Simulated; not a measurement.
GaH2SF3: molecular dynamics (part 1 of 2)

System: GaH2SF3, SMILES [F][Ga-]([F])([F])[SH2+].
Method: UKS PBE-d4/def2-SVP.

The geometry comes from this level: PBE0-D4/def2-TZVP.

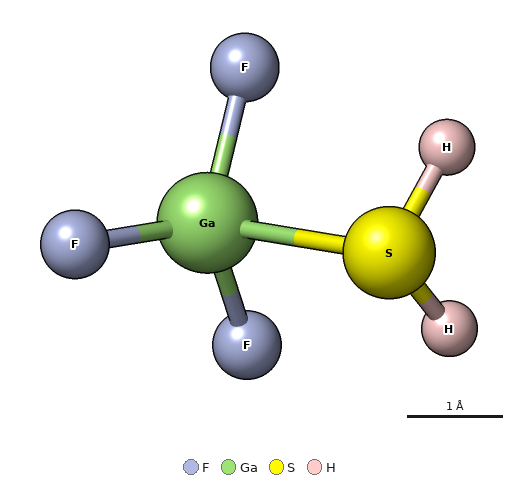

**Figure 1.** The structure as given in the input (ball-and-stick view, seen at a tilt). Sticks mark near contacts. Bond lengths as drawn: F–Ga 1.74 to 1.75 Å, Ga–S 2.49 Å and H–S 1.35 Å.

## The input
```yaml
crystal:
  periodic: [false, false, false]
  atoms:
    - {symbol: F, position_ang: [-0.744502, -0.993379, 1.556105]}
    - {symbol: Ga, position_ang: [0.379104, -0.909594, 0.213450]}
    - {symbol: F, position_ang: [2.079529, -1.075653, 0.563846]}
    - {symbol: F, position_ang: [-0.196730, -1.483877, -1.339170]}
    - {symbol: S, position_ang: [0.121189, 1.520657, -0.246888]}
    - {symbol: H, position_ang: [-0.959543, 1.598548, 0.552295]}
    - {symbol: H, position_ang: [-0.617748, 1.275097, -1.345238]}
basis:
  gaussian: {orbitals: def2-SVP}
magnetization: {spin_polarized: true, initial_magnetization: 0}
hamiltonian: {xc: {name: PBE}, dispersion: d4}
md: {timestep: 0.5 fs, n_steps: 50, ensemble: nve, temperature: 1000, initial_velocities: maxwell_boltzmann, seed: 965}
```

Run as:
```bash
dft run in.yaml --threads 4 --pin off --events-out ev --progress --plain --max-ram 10444MiB
```

## Log
```
Functional definition: PBE
  name "PBE"
  cite "Perdew, Burke & Ernzerhof, Phys. Rev. Lett. 77, 3865 (1996) doi:10.1103/PhysRevLett.77.3865"
  parent pbe
  parameter kappa = 0.804
  parameter beta = 0.06672455060314922
  exchange = pbe_x(kappa = kappa, mu = beta*pi^2/3)
  correlation = pbe_c(beta = beta)
1120 factors; their error is unknown
mean field evaluation 1: about -71356.5656 eV, gradient 4.8e1 eV
mean field evaluation 2: about -71320.7979 eV, gradient 1.2e2 eV
mean field evaluation 4: about -71363.4280 eV, gradient 3.2e0 eV
mean field evaluation 8: about -71363.4685 eV, gradient 1.1e-1 eV
mean field evaluation 16: about -71363.4022 eV, gradient 8.2e-5 eV
mean field -71363.40216170 eV, -2622.5566575912 hartree, gradient 1.1e-5 eV, S^2 0.000000; 0 other end points of the search recorded, 0 dependent functions left out
the calculation of the forces begins
reference -71363.40220291 eV, -2622.5566591057 hartree; 38, 38 occupied and 64, 64 virtual orbitals, 1120 factors
md step     0: t =     0.00 fs  T =  1000.0 K  F+E_penalty+E_count = -71363.55568178 eV  E_kin = 0.646300 eV  conserved = -71362.90938179 eV  (29 SCF iters)
these checks for a lower state are left out or cut short: starts, cluster_reference, orbital_swaps, neighbouring_geometries, increment
1120 factors; their error is unknown
mean field -71363.40668256 eV, -2622.5568237297 hartree, gradient 2.5e-5 eV, S^2 0.000000; 0 other end points of the search recorded, 0 dependent functions left out
the calculation of the forces begins
reference -71363.40672382 eV, -2622.5568252458 hartree; 38, 38 occupied and 64, 64 virtual orbitals, 1120 factors
md step     1: t =     0.50 fs  T =  1006.7 K  F+E_penalty+E_count = -71363.56012302 eV  E_kin = 0.650648 eV  conserved = -71362.90947547 eV  (28 SCF iters, 3 dispersion substeps)
[... from here on the SCF iterations and repeated set-up lines of each step are left out, up to the last step ...]
md step     2: t =     1.00 fs  T =  1001.5 K  F+E_penalty+E_count = -71363.55674144 eV  E_kin = 0.647267 eV  conserved = -71362.90947481 eV  (29 SCF iters, 3 dispersion substeps)
md step     3: t =     1.50 fs  T =   984.2 K  F+E_penalty+E_count = -71363.54547480 eV  E_kin = 0.636082 eV  conserved = -71362.90939244 eV  (27 SCF iters, 3 dispersion substeps)
md step     4: t =     2.00 fs  T =   956.7 K  F+E_penalty+E_count = -71363.52756079 eV  E_kin = 0.618305 eV  conserved = -71362.90925552 eV  (29 SCF iters, 3 dispersion substeps)
md step     5: t =     2.50 fs  T =   922.2 K  F+E_penalty+E_count = -71363.50512653 eV  E_kin = 0.596031 eV  conserved = -71362.90909527 eV  (29 SCF iters, 3 dispersion substeps)
md step     6: t =     3.00 fs  T =   884.7 K  F+E_penalty+E_count = -71363.48069806 eV  E_kin = 0.571758 eV  conserved = -71362.90894043 eV  (29 SCF iters, 3 dispersion substeps)
md step     7: t =     3.50 fs  T =   847.8 K  F+E_penalty+E_count = -71363.45674085 eV  E_kin = 0.547928 eV  conserved = -71362.90881333 eV  (29 SCF iters, 3 dispersion substeps)
md step     8: t =     4.00 fs  T =   814.7 K  F+E_penalty+E_count = -71363.43529243 eV  E_kin = 0.526563 eV  conserved = -71362.90872930 eV  (29 SCF iters, 3 dispersion substeps)
md step     9: t =     4.50 fs  T =   787.6 K  F+E_penalty+E_count = -71363.41770668 eV  E_kin = 0.509010 eV  conserved = -71362.90869684 eV  (28 SCF iters, 3 dispersion substeps)
md step    10: t =     5.00 fs  T =   767.1 K  F+E_penalty+E_count = -71363.40451085 eV  E_kin = 0.495793 eV  conserved = -71362.90871802 eV  (28 SCF iters, 3 dispersion substeps)
md step    11: t =     5.50 fs  T =   752.9 K  F+E_penalty+E_count = -71363.39537215 eV  E_kin = 0.486584 eV  conserved = -71362.90878828 eV  (29 SCF iters, 3 dispersion substeps)
md step    12: t =     6.00 fs  T =   743.1 K  F+E_penalty+E_count = -71363.38917594 eV  E_kin = 0.480280 eV  conserved = -71362.90889599 eV  (29 SCF iters, 3 dispersion substeps)
md step    13: t =     6.50 fs  T =   735.3 K  F+E_penalty+E_count = -71363.38422253 eV  E_kin = 0.475202 eV  conserved = -71362.90902081 eV  (29 SCF iters, 3 dispersion substeps)
md step    14: t =     7.00 fs  T =   726.3 K  F+E_penalty+E_count = -71363.37855307 eV  E_kin = 0.469417 eV  conserved = -71362.90913657 eV  (28 SCF iters, 3 dispersion substeps)
md step    15: t =     7.50 fs  T =   713.6 K  F+E_penalty+E_count = -71363.37038434 eV  E_kin = 0.461173 eV  conserved = -71362.90921132 eV  (29 SCF iters, 3 dispersion substeps)
md step    16: t =     8.00 fs  T =   695.3 K  F+E_penalty+E_count = -71363.35861022 eV  E_kin = 0.449395 eV  conserved = -71362.90921504 eV  (28 SCF iters, 3 dispersion substeps)
md step    17: t =     8.50 fs  T =   671.7 K  F+E_penalty+E_count = -71363.34325608 eV  E_kin = 0.434125 eV  conserved = -71362.90913067 eV  (28 SCF iters, 3 dispersion substeps)
md step    18: t =     9.00 fs  T =   644.8 K  F+E_penalty+E_count = -71363.32572243 eV  E_kin = 0.416757 eV  conserved = -71362.90896530 eV  (27 SCF iters, 3 dispersion substeps)
md step    19: t =     9.50 fs  T =   618.7 K  F+E_penalty+E_count = -71363.30864959 eV  E_kin = 0.399894 eV  conserved = -71362.90875582 eV  (28 SCF iters, 3 dispersion substeps)
md step    20: t =    10.00 fs  T =   598.4 K  F+E_penalty+E_count = -71363.29532505 eV  E_kin = 0.386761 eV  conserved = -71362.90856411 eV  (30 SCF iters, 3 dispersion substeps)
md step    21: t =    10.50 fs  T =   588.4 K  F+E_penalty+E_count = -71363.28873588 eV  E_kin = 0.380282 eV  conserved = -71362.90845366 eV  (27 SCF iters, 3 dispersion substeps)
md step    22: t =    11.00 fs  T =   591.3 K  F+E_penalty+E_count = -71363.29059245 eV  E_kin = 0.382128 eV  conserved = -71362.90846484 eV  (28 SCF iters, 3 dispersion substeps)
md step    23: t =    11.50 fs  T =   606.7 K  F+E_penalty+E_count = -71363.30071865 eV  E_kin = 0.392123 eV  conserved = -71362.90859546 eV  (29 SCF iters, 3 dispersion substeps)
md step    24: t =    12.00 fs  T =   631.7 K  F+E_penalty+E_count = -71363.31708404 eV  E_kin = 0.408282 eV  conserved = -71362.90880246 eV  (28 SCF iters, 3 dispersion substeps)
md step    25: t =    12.50 fs  T =   661.4 K  F+E_penalty+E_count = -71363.33645342 eV  E_kin = 0.427431 eV  conserved = -71362.90902237 eV  (28 SCF iters, 3 dispersion substeps)
md step    26: t =    13.00 fs  T =   690.3 K  F+E_penalty+E_count = -71363.35535597 eV  E_kin = 0.446159 eV  conserved = -71362.90919648 eV  (29 SCF iters, 3 dispersion substeps)
md step    27: t =    13.50 fs  T =   714.4 K  F+E_penalty+E_count = -71363.37099039 eV  E_kin = 0.461700 eV  conserved = -71362.90929075 eV  (29 SCF iters, 3 dispersion substeps)
md step    28: t =    14.00 fs  T =   731.1 K  F+E_penalty+E_count = -71363.38178146 eV  E_kin = 0.472483 eV  conserved = -71362.90929797 eV  (29 SCF iters, 3 dispersion substeps)
md step    29: t =    14.50 fs  T =   740.0 K  F+E_penalty+E_count = -71363.38751451 eV  E_kin = 0.478281 eV  conserved = -71362.90923318 eV  (28 SCF iters, 3 dispersion substeps)
md step    30: t =    15.00 fs  T =   742.7 K  F+E_penalty+E_count = -71363.38912204 eV  E_kin = 0.479999 eV  conserved = -71362.90912321 eV  (29 SCF iters, 3 dispersion substeps)
md step    31: t =    15.50 fs  T =   741.6 K  F+E_penalty+E_count = -71363.38827508 eV  E_kin = 0.479278 eV  conserved = -71362.90899749 eV  (29 SCF iters, 3 dispersion substeps)
md step    32: t =    16.00 fs  T =   739.7 K  F+E_penalty+E_count = -71363.38692136 eV  E_kin = 0.478039 eV  conserved = -71362.90888196 eV  (29 SCF iters, 3 dispersion substeps)
md step    33: t =    16.50 fs  T =   739.7 K  F+E_penalty+E_count = -71363.38686764 eV  E_kin = 0.478071 eV  conserved = -71362.90879633 eV  (29 SCF iters, 3 dispersion substeps)
md step    34: t =    17.00 fs  T =   743.8 K  F+E_penalty+E_count = -71363.38945497 eV  E_kin = 0.480701 eV  conserved = -71362.90875377 eV  (29 SCF iters, 3 dispersion substeps)
md step    35: t =    17.50 fs  T =   752.9 K  F+E_penalty+E_count = -71363.39534071 eV  E_kin = 0.486580 eV  conserved = -71362.90876079 eV  (29 SCF iters, 3 dispersion substeps)
md step    36: t =    18.00 fs  T =   766.8 K  F+E_penalty+E_count = -71363.40438776 eV  E_kin = 0.495570 eV  conserved = -71362.90881798 eV  (29 SCF iters, 3 dispersion substeps)
md step    37: t =    18.50 fs  T =   784.1 K  F+E_penalty+E_count = -71363.41565647 eV  E_kin = 0.506737 eV  conserved = -71362.90891965 eV  (29 SCF iters, 3 dispersion substeps)
md step    38: t =    19.00 fs  T =   802.2 K  F+E_penalty+E_count = -71363.42750248 eV  E_kin = 0.518450 eV  conserved = -71362.90905276 eV  (29 SCF iters, 3 dispersion substeps)
md step    39: t =    19.50 fs  T =   817.9 K  F+E_penalty+E_count = -71363.43779089 eV  E_kin = 0.528593 eV  conserved = -71362.90919803 eV  (29 SCF iters, 3 dispersion substeps)
md step    40: t =    20.00 fs  T =   827.6 K  F+E_penalty+E_count = -71363.44422586 eV  E_kin = 0.534898 eV  conserved = -71362.90932770 eV  (29 SCF iters, 3 dispersion substeps)
md step    41: t =    20.50 fs  T =   828.4 K  F+E_penalty+E_count = -71363.44479178 eV  E_kin = 0.535381 eV  conserved = -71362.90941045 eV  (31 SCF iters, 3 dispersion substeps)
md step    42: t =    21.00 fs  T =   818.2 K  F+E_penalty+E_count = -71363.43824595 eV  E_kin = 0.528829 eV  conserved = -71362.90941714 eV  (29 SCF iters, 3 dispersion substeps)
md step    43: t =    21.50 fs  T =   797.2 K  F+E_penalty+E_count = -71363.42455881 eV  E_kin = 0.515227 eV  conserved = -71362.90933187 eV  (29 SCF iters, 3 dispersion substeps)
md step    44: t =    22.00 fs  T =   767.4 K  F+E_penalty+E_count = -71363.40513946 eV  E_kin = 0.495977 eV  conserved = -71362.90916286 eV  (29 SCF iters, 3 dispersion substeps)
md step    45: t =    22.50 fs  T =   733.0 K  F+E_penalty+E_count = -71363.38268383 eV  E_kin = 0.473737 eV  conserved = -71362.90894714 eV  (28 SCF iters, 3 dispersion substeps)
md step    46: t =    23.00 fs  T =   699.1 K  F+E_penalty+E_count = -71363.36057545 eV  E_kin = 0.451829 eV  conserved = -71362.90874625 eV  (29 SCF iters, 3 dispersion substeps)
md step    47: t =    23.50 fs  T =   670.5 K  F+E_penalty+E_count = -71363.34194186 eV  E_kin = 0.433319 eV  conserved = -71362.90862305 eV  (29 SCF iters, 3 dispersion substeps)
md step    48: t =    24.00 fs  T =   650.0 K  F+E_penalty+E_count = -71363.32868913 eV  E_kin = 0.420072 eV  conserved = -71362.90861712 eV  (28 SCF iters, 3 dispersion substeps)
md step    49: t =    24.50 fs  T =   637.7 K  F+E_penalty+E_count = -71363.32090196 eV  E_kin = 0.412176 eV  conserved = -71362.90872608 eV  (29 SCF iters, 3 dispersion substeps)
these checks for a lower state are left out or cut short: starts, cluster_reference, orbital_swaps, neighbouring_geometries, increment
1120 factors; their error is unknown
mean field -71363.17137010 eV, -2622.5481761563 hartree, gradient 2.8e-5 eV, S^2 0.000000; 0 other end points of the search recorded, 0 dependent functions left out
the calculation of the forces begins
reference -71363.17141098 eV, -2622.5481776586 hartree; 38, 38 occupied and 64, 64 virtual orbitals, 1120 factors
1120 factors; their error is unknown
mean field evaluation 320: about -71363.1714 eV, gradient 7.8e-3 eV
mean field -71363.17137010 eV, -2622.5481761563 hartree, gradient 2.8e-5 eV, S^2 0.000000; 1 other end points of the search recorded, 0 dependent functions left out
the calculation of the forces begins
reference -71363.17141098 eV, -2622.5481776586 hartree; 38, 38 occupied and 64, 64 virtual orbitals, 1120 factors
md step    50: t =    25.00 fs  T =   631.2 K  F+E_penalty+E_count = -71363.31687803 eV  E_kin = 0.407971 eV  conserved = -71362.90890749 eV  (31 SCF iters, 3 dispersion substeps)
```

The run behind this (7 atoms in its input) took 62 s of wall time on 4 threads of Intel Xeon Platinum 8259CL. The host was shared, so the time is rough. The program was a development build.
